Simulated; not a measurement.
## Ge32H: geometry relaxation (part 1 of 4)

Ge32H (defect cell, 33 atoms in the cell), computed with DFT PBE, scalar-relativistic, plane waves, PAW, no spin polarisation.

The structure derives from an entry of the Crystallography Open Database.

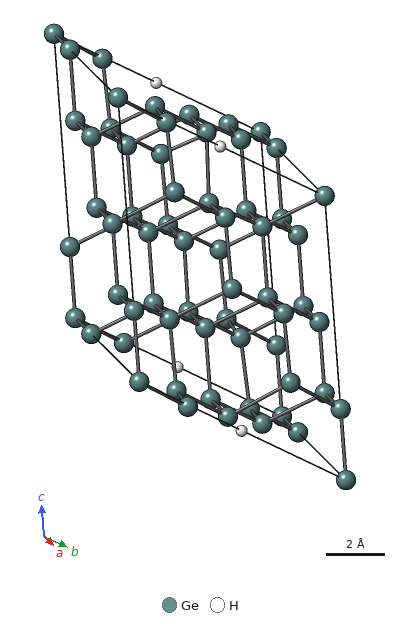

Fig. 1: The structure as given in the input (ball-and-stick view of the cell of the calculation, seen slightly off an axis).

## Input
```yaml
crystal:
  lattice:
    - [-5.7610728601, -5.7610728601, 5.7610728601]
    - [5.7610728601, 5.7610728601, 5.7610728601]
    - [-5.7610728601, 5.7610728601, -5.7610728601]
  atoms:
    - { symbol: Ge, position: [0.7443252651, 0.4926946774, 0.7417301277] }
    - { symbol: Ge, position: [0.0, 0.5, 0.5] }
    - { symbol: Ge, position: [0.75, 0.75, 0.5] }
    - { symbol: Ge, position: [0.2464529421, 0.4967405078, 0.2493447674] }
    - { symbol: Ge, position: [0.0047315999, 0.7573602883, 0.2597115014] }
    - { symbol: Ge, position: [0.75, 0.0, 0.25] }
    - { symbol: Ge, position: [0.5, 0.5, 0.0] }
    - { symbol: Ge, position: [0.2553275604, 0.765380475, 0.0035065485] }
    - { symbol: Ge, position: [0.0, 0.0, 0.0] }
    - { symbol: Ge, position: [0.7591060941, 0.2546781465, 0.003509888] }
    - { symbol: Ge, position: [0.5, 0.75, 0.75] }
    - { symbol: Ge, position: [0.25, 0.0, 0.75] }
    - { symbol: Ge, position: [0.0002327442, 0.2486073706, 0.7528751867] }
    - { symbol: Ge, position: [0.5, 0.0, 0.5] }
    - { symbol: Ge, position: [0.25, 0.25, 0.5] }
    - { symbol: Ge, position: [0.5, 0.25, 0.25] }
    - { symbol: Ge, position: [-0.0153712019, 0.238672113, -0.0088161795] }
    - { symbol: Ge, position: [0.25, 0.25, 0.75] }
    - { symbol: Ge, position: [-0.0099581288, 0.4954294747, 0.7465163723] }
    - { symbol: Ge, position: [0.5, 0.25, 0.5] }
    - { symbol: Ge, position: [0.25, 0.5, 0.5] }
    - { symbol: Ge, position: [0.0, 0.75, 0.5] }
    - { symbol: Ge, position: [0.75, 0.25, 0.25] }
    - { symbol: Ge, position: [0.5, 0.5, 0.25] }
    - { symbol: Ge, position: [0.2443229611, 0.7496908872, 0.2450272887] }
    - { symbol: Ge, position: [0.0, 0.0, 0.25] }
    - { symbol: Ge, position: [0.7574649014, 0.503153594, -0.003046885] }
    - { symbol: Ge, position: [0.5, 0.75, 0.0] }
    - { symbol: Ge, position: [0.25, 0.0, 0.0] }
    - { symbol: Ge, position: [0.75, 0.75, 0.75] }
    - { symbol: Ge, position: [0.5, 0.0, 0.75] }
    - { symbol: Ge, position: [0.75, 0.0, 0.5] }
    - { symbol: H, position: [-0.0077596533, 0.4970330776, -0.0023913546] }
basis:
  ecutwfc: 420
  xc_grid: 2
kpoints:
  mp_grid: { grid: [3, 3, 3], shift: [0.0, 0.0, 0.0] }
hamiltonian:
  xc: pbe
scf:
  occupations: { method: gaussian, width: 0.1 }
output:
  forces: true
  stress: false
  eigenvalues: true
  write_density: true
  write_potential: true
  elf: true
  volumetric_format: npy
relax:
  adjacent_minimum: "off"
  f_tol: 0.025
  max_steps: 60
```

Machine: 8 threads of Intel Xeon @ 2.90GHz (Ice Lake), 64 GiB of memory available, shared host.

Run as:
```bash
dft run input.yaml --threads 8 --pin off --max-ram 22528MiB --backend cpu --events-out ev --progress --plain --runs-dir out
```

## Output
```
Engine: dft, x86_64-unknown-linux-gnu
Pseudopotentials: kind: paw
Pseudopotential: Ge, paw, valence charge 14, recommended cutoff 420 eV (normal), Ge.paw
Pseudopotential: H, paw, valence charge 1, recommended cutoff 420 eV (normal), H.paw
Functional definition: PBE
  parameter kappa = 0.804
  parameter beta = 0.06672455060314922
  exchange = pbe_x(kappa = kappa, mu = beta*pi^2/3)
  correlation = pbe_c(beta = beta)
Crystal: 33 atoms, lattice volume = 764.839 Å³
Basis set: ecut = 420 eV, 14915 PW (Γ), exchange–correlation on 144×144×144 points (8 copies of the dense FFT grid, shifted against one another)
Bands: 270, of which v1, the nominal top of the filled ones, is band 225 counted from 1 (224 counted from 0)
Symmetry: 1 space group operations
Space group: P1 (ITA 1), of the structure as read, at distance tolerance 9.1e-5 Å
k-points: 14 of 27 (time reversal used)
Non-local potential: Ge, projectors of the file, l = 0: 2, l = 1: 2, l = 2: 3, l = 3: 1
Non-local potential: H, projectors of the file, l = 0: 2, l = 1: 1
PAW form: soft (Blöchl's): semilocal exchange-correlation on the pseudo side does not see the compensation charge
PAW one-centre angular grid: Ge, 590 points (default); XC on 64 Gauss nodes
PAW one-centre angular grid: H, 110 points (default); XC on 64 Gauss nodes
Initial density: superposition of atomic densities (neutral atoms: chi_scale 0, normalization atom), corrected by the library's trained network
Initial wavefunctions: pseudopotential atomic-orbital guess
Functional: x = pbe(κ = 0.804, μ = 0.2195149727645171), c = pbe(β = 0.06672455060314922)
SCF iter   1: F=—  HF=-137453.191331 eV  |F-HF|=—  |Δ(HF+E_count)|=         —  Δρ=3.69e-3  dr2=1.78e-1  ethr=1.77e-3  ⟨swp⟩=5.7  Hψ=13177  notcnv=0  defer=22
preconditioner: auto → LDOS  [insulator: Δε(μ)=0.115 eV  Ē_g=22.211 eV  σ=0.100 eV  W_gap=0.57  n_scr=200 (ndim 8)  ℏωp=28.5 eV  f_vac=0.087  D(μ)=3.68/eV (n_scr^D=12)  ε∞_Penn≈2.6  β→1.0]
SCF iter   2: F=—  HF=-137453.165071 eV  |F-HF|=—  |Δ(HF+E_count)|=   2.63e-2  Δρ=1.88e-3  dr2=4.25e-2  ethr=3.97e-5  ⟨swp⟩=2.0  Hψ=7496  notcnv=0  defer=77
SCF iter   3: F=—  HF=-137453.161992 eV  |F-HF|=—  |Δ(HF+E_count)|=   3.08e-3  Δρ=1.36e-3  dr2=1.61e-2  ethr=9.46e-6  ⟨swp⟩=2.0  Hψ=6373  notcnv=0  defer=77
SCF iter   4: F=—  HF=-137453.154154 eV  |F-HF|=—  |Δ(HF+E_count)|=   7.84e-3  Δρ=6.18e-4  dr2=4.74e-3  ethr=3.59e-6  ⟨swp⟩=2.0  Hψ=6373  notcnv=0  defer=77
SCF iter   5: F=—  HF=-137453.153401 eV  |F-HF|=—  |Δ(HF+E_count)|=   7.53e-4  Δρ=1.75e-4  dr2=4.92e-4  ethr=1.06e-6  ⟨swp⟩=2.0  Hψ=3816  notcnv=0  defer=77
SCF iter   6: F=—  HF=-137453.153343 eV  |F-HF|=—  |Δ(HF+E_count)|=   5.80e-5  Δρ=5.85e-5  dr2=3.56e-5  ethr=1.10e-7  ⟨swp⟩=2.0  Hψ=4084  notcnv=0  defer=77
SCF iter   7: F=-137453.153349 eV  HF=-137453.153350 eV  |F-HF|=9.12e-7  |Δ(HF+E_count)|=   6.50e-6  Δρ=1.78e-5  dr2=2.52e-6  ethr=3.48e-9  ⟨swp⟩=14.7  Hψ=37116  notcnv=0
SCF 1 converged in 7 iterations: F = -137453.153349 eV  dr2 = 2.52e-6
  greatest PAW one-centre occupation: 0.998 electrons in one spin orbital (limit 2), on the Ge atom at site 26 (counted from 0), in its partial waves of l = 2
relax step   1: F+E_penalty+E_count = -137453.15334868 eV  Δ(F+E_penalty+E_count) = +0.000e0 eV  max|allowed force component| = 1.210e0 eV/Å  Δτ_max = 0.0000 Å  (7 SCF iters, dr2 threshold 1.56e-5 eV, accepted)
Initial density: handed on by an earlier stage of this run
Initial wavefunctions: those handed on with the density
iter 1 solved again at ethr=1.78e-5 eV; its pass at ethr=3.10e-3 eV (dr2=8.01e-2 eV) is discarded
SCF iter   1: F=—  HF=-137453.526718 eV  |F-HF|=—  |Δ(HF+E_count)|=         —  Δρ=4.25e-3  dr2=8.22e-2  ethr=1.78e-5  ⟨swp⟩=2.0  Hψ=11167  notcnv=0  defer=545
preconditioner: auto → LDOS  [insulator: Δε(μ)=0.143 eV  Ē_g=22.230 eV  σ=0.100 eV  W_gap=0.69  n_scr=200 (ndim 8)  ℏωp=28.5 eV  f_vac=0.077  D(μ)=4.84/eV (n_scr^D=12)  ε∞_Penn≈2.6  β→1.0]
SCF iter   2: F=—  HF=-137453.533598 eV  |F-HF|=—  |Δ(HF+E_count)|=   6.88e-3  Δρ=1.35e-3  dr2=4.08e-2  ethr=1.78e-5  ⟨swp⟩=2.0  Hψ=6380  notcnv=0  defer=545
SCF iter   3: F=—  HF=-137453.525136 eV  |F-HF|=—  |Δ(HF+E_count)|=   8.46e-3  Δρ=7.11e-4  dr2=1.23e-2  ethr=9.09e-6  ⟨swp⟩=2.0  Hψ=6455  notcnv=0  defer=545
SCF iter   4: F=—  HF=-137453.523085 eV  |F-HF|=—  |Δ(HF+E_count)|=   2.05e-3  Δρ=3.98e-4  dr2=2.46e-3  ethr=2.75e-6  ⟨swp⟩=2.0  Hψ=4265  notcnv=0  defer=545
SCF iter   5: F=—  HF=-137453.522766 eV  |F-HF|=—  |Δ(HF+E_count)|=   3.18e-4  Δρ=2.43e-4  dr2=7.73e-4  ethr=5.48e-7  ⟨swp⟩=2.0  Hψ=3947  notcnv=0  defer=545
SCF iter   6: F=—  HF=-137453.522653 eV  |F-HF|=—  |Δ(HF+E_count)|=   1.13e-4  Δρ=6.62e-5  dr2=6.44e-5  ethr=1.72e-7  ⟨swp⟩=2.0  Hψ=3858  notcnv=0  defer=545
SCF iter   7: F=-137453.522640 eV  HF=-137453.522645 eV  |F-HF|=4.20e-6  |Δ(HF+E_count)|=   8.54e-6  Δρ=2.04e-5  dr2=5.95e-6  ethr=1.43e-8  ⟨swp⟩=15.5  Hψ=35536  notcnv=0
SCF 2 converged in 7 iterations: F = -137453.522640 eV  dr2 = 5.95e-6
relax step   2: F+E_penalty+E_count = -137453.52264050 eV  Δ(F+E_penalty+E_count) = -3.693e-1 eV  max|allowed force component| = 3.828e-1 eV/Å  Δτ_max = 0.1337 Å  (7 SCF iters, dr2 threshold 9.15e-5 eV, accepted)
SCF iter   1: F=—  HF=-137453.569199 eV  |F-HF|=—  |Δ(HF+E_count)|=         —  Δρ=1.76e-3  dr2=1.21e-2  ethr=3.63e-5  ⟨swp⟩=3.1  Hψ=5549  notcnv=0  defer=552
preconditioner: auto → LDOS  [insulator: Δε(μ)=0.150 eV  Ē_g=22.233 eV  σ=0.100 eV  W_gap=0.70  n_scr=200 (ndim 8)  ℏωp=28.5 eV  f_vac=0.076  D(μ)=4.56/eV (n_scr^D=12)  ε∞_Penn≈2.6  β→1.0]
SCF iter   2: F=—  HF=-137453.569181 eV  |F-HF|=—  |Δ(HF+E_count)|=   1.80e-5  Δρ=3.81e-4  dr2=3.20e-3  ethr=2.69e-6  ⟨swp⟩=2.0  Hψ=5272  notcnv=0  defer=552
SCF iter   3: F=—  HF=-137453.568639 eV  |F-HF|=—  |Δ(HF+E_count)|=   5.42e-4  Δρ=2.26e-4  dr2=1.38e-3  ethr=7.12e-7  ⟨swp⟩=2.9  Hψ=6907  notcnv=0  defer=552
SCF iter   4: F=—  HF=-137453.568336 eV  |F-HF|=—  |Δ(HF+E_count)|=   3.04e-4  Δρ=1.08e-4  dr2=1.92e-4  ethr=3.08e-7  ⟨swp⟩=2.0  Hψ=3959  notcnv=0  defer=552
SCF iter   5: F=—  HF=-137453.568291 eV  |F-HF|=—  |Δ(HF+E_count)|=   4.40e-5  Δρ=5.48e-5  dr2=4.40e-5  ethr=4.28e-8  ⟨swp⟩=2.0  Hψ=4108  notcnv=0  defer=552
SCF iter   6: F=-137453.568280 eV  HF=-137453.568285 eV  |F-HF|=5.46e-6  |Δ(HF+E_count)|=   6.42e-6  Δρ=2.48e-5  dr2=7.44e-6  ethr=2.04e-9  ⟨swp⟩=13.1  Hψ=29806  notcnv=0
SCF 3 converged in 6 iterations: F = -137453.568280 eV  dr2 = 7.44e-6
relax step   3: F+E_penalty+E_count = -137453.56827961 eV  Δ(F+E_penalty+E_count) = -4.564e-2 eV  max|allowed force component| = 2.030e-1 eV/Å  Δτ_max = 0.0604 Å  (6 SCF iters, dr2 threshold 9.16e-6 eV, accepted)
SCF iter   1: F=—  HF=-137453.682675 eV  |F-HF|=—  |Δ(HF+E_count)|=         —  Δρ=3.82e-3  dr2=9.13e-2  ethr=9.23e-5  ⟨swp⟩=4.5  Hψ=6787  notcnv=0  defer=541
preconditioner: auto → LDOS  [insulator: Δε(μ)=0.199 eV  Ē_g=22.231 eV  σ=0.100 eV  W_gap=0.81  n_scr=200 (ndim 8)  ℏωp=28.5 eV  f_vac=0.076  D(μ)=2.53/eV (n_scr^D=12)  ε∞_Penn≈2.6  β→1.0]
SCF iter   2: F=—  HF=-137453.668023 eV  |F-HF|=—  |Δ(HF+E_count)|=   1.47e-2  Δρ=1.06e-3  dr2=2.43e-2  ethr=2.03e-5  ⟨swp⟩=2.0  Hψ=5368  notcnv=0  defer=542
SCF iter   3: F=—  HF=-137453.666138 eV  |F-HF|=—  |Δ(HF+E_count)|=   1.89e-3  Δρ=5.45e-4  dr2=1.26e-2  ethr=5.41e-6  ⟨swp⟩=2.0  Hψ=4804  notcnv=0  defer=542
SCF iter   4: F=—  HF=-137453.663886 eV  |F-HF|=—  |Δ(HF+E_count)|=   2.25e-3  Δρ=2.48e-4  dr2=1.09e-3  ethr=2.80e-6  ⟨swp⟩=2.0  Hψ=3916  notcnv=0  defer=542
SCF iter   5: F=—  HF=-137453.663405 eV  |F-HF|=—  |Δ(HF+E_count)|=   4.81e-4  Δρ=8.94e-5  dr2=1.14e-4  ethr=2.43e-7  ⟨swp⟩=2.0  Hψ=4722  notcnv=0  defer=541
SCF iter   6: F=—  HF=-137453.663394 eV  |F-HF|=—  |Δ(HF+E_count)|=   1.16e-5  Δρ=3.75e-5  dr2=1.93e-5  ethr=2.54e-8  ⟨swp⟩=2.0  Hψ=4188  notcnv=0  defer=541
SCF iter   7: F=-137453.663390 eV  HF=-137453.663391 eV  |F-HF|=1.08e-6  |Δ(HF+E_count)|=   2.64e-6  Δρ=1.20e-5  dr2=1.58e-6  ethr=9.19e-10  ⟨swp⟩=15.1  Hψ=34454  notcnv=0
SCF 4 converged in 7 iterations: F = -137453.663390 eV  dr2 = 1.58e-6
relax step   4: F+E_penalty+E_count = -137453.66338986 eV  Δ(F+E_penalty+E_count) = -9.511e-2 eV  max|allowed force component| = 4.074e-1 eV/Å  Δτ_max = 0.1953 Å  (7 SCF iters, dr2 threshold 4.13e-6 eV, accepted)
SCF iter   1: F=—  HF=-137453.806164 eV  |F-HF|=—  |Δ(HF+E_count)|=         —  Δρ=4.50e-3  dr2=6.43e-2  ethr=3.77e-4  ⟨swp⟩=3.6  Hψ=6709  notcnv=0  defer=529
preconditioner: auto → Resta (q_TF=auto, 2.497 Å⁻¹)  ε∞=2.6  [insulator: Δε(μ)=0.222 eV  Ē_g=22.227 eV  σ=0.100 eV  W_gap=0.87  n_scr=200 (ndim 8)  ℏωp=28.5 eV  f_vac=0.075  D(μ)=1.44/eV (n_scr^D=0)  ε∞_Penn≈2.6]
SCF iter   2: F=—  HF=-137453.802441 eV  |F-HF|=—  |Δ(HF+E_count)|=   3.72e-3  Δρ=2.33e-3  dr2=1.71e-2  ethr=1.43e-5  ⟨swp⟩=2.0  Hψ=5393  notcnv=0  defer=529
SCF iter   3: F=—  HF=-137453.803352 eV  |F-HF|=—  |Δ(HF+E_count)|=   9.11e-4  Δρ=2.77e-4  dr2=1.74e-3  ethr=3.81e-6  ⟨swp⟩=2.0  Hψ=4273  notcnv=0  defer=529
SCF iter   4: F=—  HF=-137453.803069 eV  |F-HF|=—  |Δ(HF+E_count)|=   2.83e-4  Δρ=1.04e-4  dr2=1.53e-4  ethr=3.87e-7  ⟨swp⟩=2.0  Hψ=5584  notcnv=0  defer=529
SCF iter   5: F=-137453.803061 eV  HF=-137453.803063 eV  |F-HF|=1.91e-6  |Δ(HF+E_count)|=   6.33e-6  Δρ=3.51e-5  dr2=1.30e-5  ethr=1.04e-8  ⟨swp⟩=12.6  Hψ=29615  notcnv=0
SCF 5 converged in 5 iterations: F = -137453.803061 eV  dr2 = 1.30e-5
relax step   5: F+E_penalty+E_count = -137453.80306094 eV  Δ(F+E_penalty+E_count) = -1.397e-1 eV  max|allowed force component| = 2.751e-1 eV/Å  Δτ_max = 0.2000 Å  (5 SCF iters, dr2 threshold 4.67e-5 eV, accepted)
SCF iter   1: F=—  HF=-137453.831471 eV  |F-HF|=—  |Δ(HF+E_count)|=         —  Δρ=1.50e-3  dr2=8.97e-3  ethr=1.10e-5  ⟨swp⟩=3.7  Hψ=6385  notcnv=0  defer=546
preconditioner: auto → Resta (q_TF=auto, 2.497 Å⁻¹)  ε∞=2.6  [insulator: Δε(μ)=0.213 eV  Ē_g=22.227 eV  σ=0.100 eV  W_gap=0.86  n_scr=200 (ndim 8)  ℏωp=28.5 eV  f_vac=0.075  D(μ)=1.39/eV (n_scr^D=0)  ε∞_Penn≈2.6]
SCF iter   2: F=—  HF=-137453.830567 eV  |F-HF|=—  |Δ(HF+E_count)|=   9.04e-4  Δρ=7.65e-4  dr2=2.06e-3  ethr=2.00e-6  ⟨swp⟩=2.0  Hψ=5395  notcnv=0  defer=546
SCF iter   3: F=—  HF=-137453.830740 eV  |F-HF|=—  |Δ(HF+E_count)|=   1.73e-4  Δρ=1.73e-4  dr2=5.89e-4  ethr=4.59e-7  ⟨swp⟩=2.0  Hψ=4345  notcnv=0  defer=546
SCF iter   4: F=-137453.830651 eV  HF=-137453.830658 eV  |F-HF|=7.85e-6  |Δ(HF+E_count)|=   8.21e-5  Δρ=4.89e-5  dr2=2.52e-5  ethr=7.68e-9  ⟨swp⟩=14.0  Hψ=34490  notcnv=0
SCF 6 converged in 4 iterations: F = -137453.830651 eV  dr2 = 2.52e-5
relax step   6: F+E_penalty+E_count = -137453.83065054 eV  Δ(F+E_penalty+E_count) = -2.759e-2 eV  max|allowed force component| = 5.651e-2 eV/Å  Δτ_max = 0.0658 Å  (4 SCF iters, dr2 threshold 3.45e-5 eV, accepted)
SCF iter   1: F=—  HF=-137453.829272 eV  |F-HF|=—  |Δ(HF+E_count)|=         —  Δρ=1.06e-3  dr2=4.54e-3  ethr=1.01e-5  ⟨swp⟩=3.0  Hψ=5787  notcnv=0  defer=543
preconditioner: auto → Resta (q_TF=auto, 2.497 Å⁻¹)  ε∞=2.6  [insulator: Δε(μ)=0.199 eV  Ē_g=22.225 eV  σ=0.100 eV  W_gap=0.84  n_scr=200 (ndim 8)  ℏωp=28.5 eV  f_vac=0.075  D(μ)=1.49/eV (n_scr^D=0)  ε∞_Penn≈2.6]
SCF iter   2: F=—  HF=-137453.828821 eV  |F-HF|=—  |Δ(HF+E_count)|=   4.51e-4  Δρ=5.43e-4  dr2=1.07e-3  ethr=1.01e-6  ⟨swp⟩=2.0  Hψ=4929  notcnv=0  defer=543
SCF iter   3: F=—  HF=-137453.828832 eV  |F-HF|=—  |Δ(HF+E_count)|=   1.13e-5  Δρ=1.09e-4  dr2=2.52e-4  ethr=2.38e-7  ⟨swp⟩=2.0  Hψ=4280  notcnv=0  defer=543
SCF iter   4: F=—  HF=-137453.828793 eV  |F-HF|=—  |Δ(HF+E_count)|=   3.98e-5  Δρ=2.82e-5  dr2=6.33e-6  ethr=5.61e-8  ⟨swp⟩=2.0  Hψ=4282  notcnv=0  defer=543
SCF iter   5: F=—  HF=-137453.828635 eV  |F-HF|=—  |Δ(HF+E_count)|=   1.58e-4  Δρ=1.23e-5  dr2=9.27e-7  ethr=1.41e-9  ⟨swp⟩=2.0  Hψ=6379  notcnv=0  defer=543
SCF iter   6: F=—  HF=-137453.828635 eV  |F-HF|=—  |Δ(HF+E_count)|=   4.36e-8  Δρ=4.14e-6  dr2=1.43e-7  ethr=2.06e-10  ⟨swp⟩=2.0  Hψ=6379  notcnv=0  defer=543
SCF iter   7: F=-137453.828635 eV  HF=-137453.828635 eV  |F-HF|=3.06e-9  |Δ(HF+E_count)|=   1.76e-7  Δρ=1.10e-6  dr2=1.54e-8  ethr=2.23e-11  ⟨swp⟩=12.9  Hψ=23893  notcnv=0
SCF 7 converged in 7 iterations: F = -137453.828635 eV  dr2 = 1.54e-8
relax step   7: F+E_penalty+E_count = -137453.82863481 eV  Δ(F+E_penalty+E_count) = +2.016e-3 eV  max|allowed force component| = 4.784e-2 eV/Å  Δτ_max = 0.0500 Å  (7 SCF iters, rejected (line search))
SCF iter   1: F=—  HF=-137453.832131 eV  |F-HF|=—  |Δ(HF+E_count)|=         —  Δρ=7.53e-4  dr2=2.58e-3  ethr=5.28e-6  ⟨swp⟩=3.0  Hψ=5647  notcnv=0  defer=542
preconditioner: auto → Resta (q_TF=auto, 2.497 Å⁻¹)  ε∞=2.6  [insulator: Δε(μ)=0.210 eV  Ē_g=22.223 eV  σ=0.100 eV  W_gap=0.85  n_scr=200 (ndim 8)  ℏωp=28.5 eV  f_vac=0.074  D(μ)=1.43/eV (n_scr^D=0)  ε∞_Penn≈2.6]
SCF iter   2: F=—  HF=-137453.831810 eV  |F-HF|=—  |Δ(HF+E_count)|=   3.20e-4  Δρ=3.92e-4  dr2=6.11e-4  ethr=5.75e-7  ⟨swp⟩=2.0  Hψ=4869  notcnv=0  defer=542
SCF iter   3: F=—  HF=-137453.831777 eV  |F-HF|=—  |Δ(HF+E_count)|=   3.36e-5  Δρ=8.30e-5  dr2=1.52e-4  ethr=1.36e-7  ⟨swp⟩=2.0  Hψ=4279  notcnv=0  defer=542
SCF iter   4: F=—  HF=-137453.831743 eV  |F-HF|=—  |Δ(HF+E_count)|=   3.35e-5  Δρ=1.88e-5  dr2=2.73e-6  ethr=3.39e-8  ⟨swp⟩=2.0  Hψ=4346  notcnv=0  defer=542
SCF iter   5: F=—  HF=-137453.831580 eV  |F-HF|=—  |Δ(HF+E_count)|=   1.63e-4  Δρ=8.30e-6  dr2=4.81e-7  ethr=6.09e-10  ⟨swp⟩=2.0  Hψ=6382  notcnv=0  defer=542
SCF iter   6: F=-137453.831580 eV  HF=-137453.831580 eV  |F-HF|=6.93e-8  |Δ(HF+E_count)|=   7.50e-8  Δρ=2.89e-6  dr2=6.79e-8  ethr=2.23e-11  ⟨swp⟩=12.5  Hψ=24176  notcnv=0
SCF 8 converged in 6 iterations: F = -137453.831580 eV  dr2 = 6.79e-8
relax step   8: F+E_penalty+E_count = -137453.83158024 eV  Δ(F+E_penalty+E_count) = -9.297e-4 eV  max|allowed force component| = 5.915e-3 eV/Å  Δτ_max = 0.0200 Å  (6 SCF iters, accepted)
```

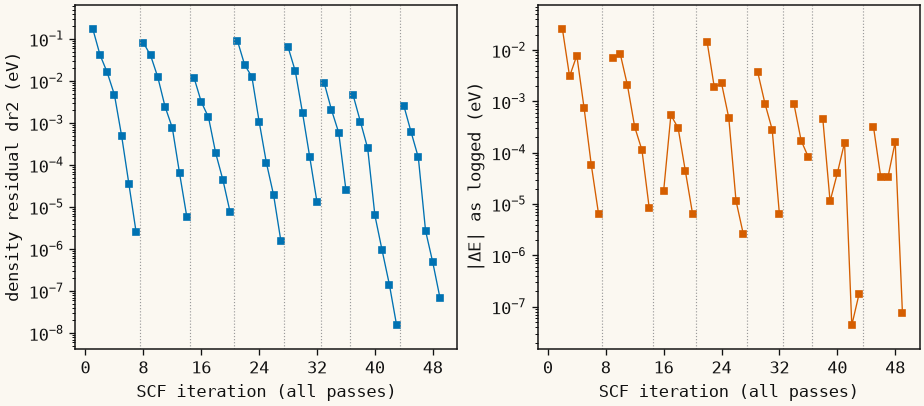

Fig. 2: Convergence of the self-consistent field: density residual dr2 and size of the energy change against the SCF iteration. The dotted lines part the SCF passes of the relaxation: geometry steps, rejected trials and re-solves on a re-selected basis. The 8 passes take 4 to 7 iterations each, 49 in all.

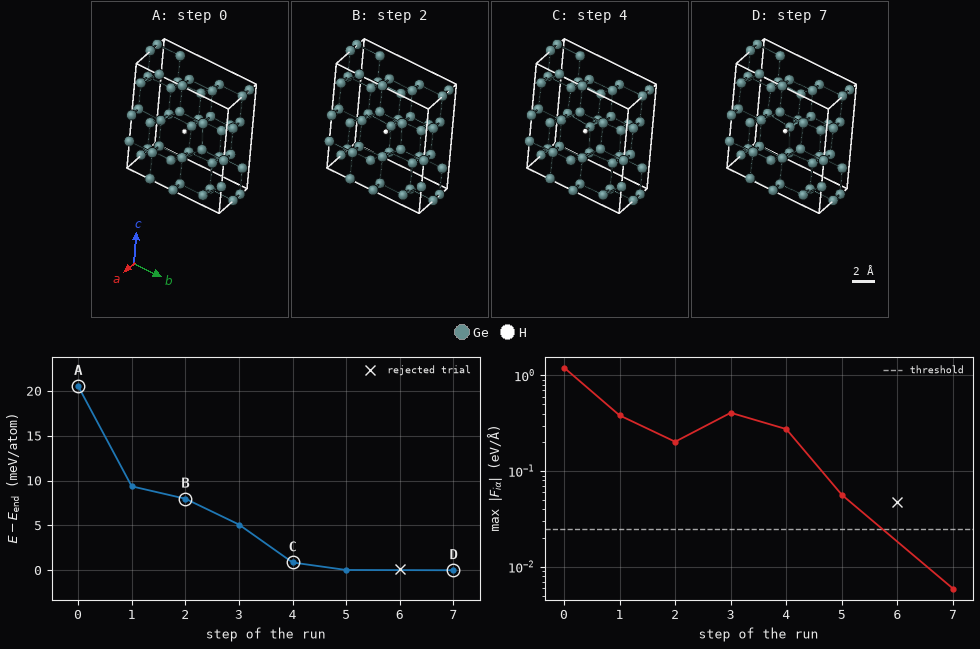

Fig. 3: Frames of the relaxation (ball-and-stick view of the cell of the calculation (origin shifted), seen slightly off an axis) above the curves, on which the letters mark them (the first geometry is step 0 here and step 1 in the log).

Timing: the PBE relaxation behind this (33 atoms in its input) needed 6.9 min on 8 threads of Intel Xeon Platinum 8375C (Ice Lake). The machine was shared, and the program was a development build.
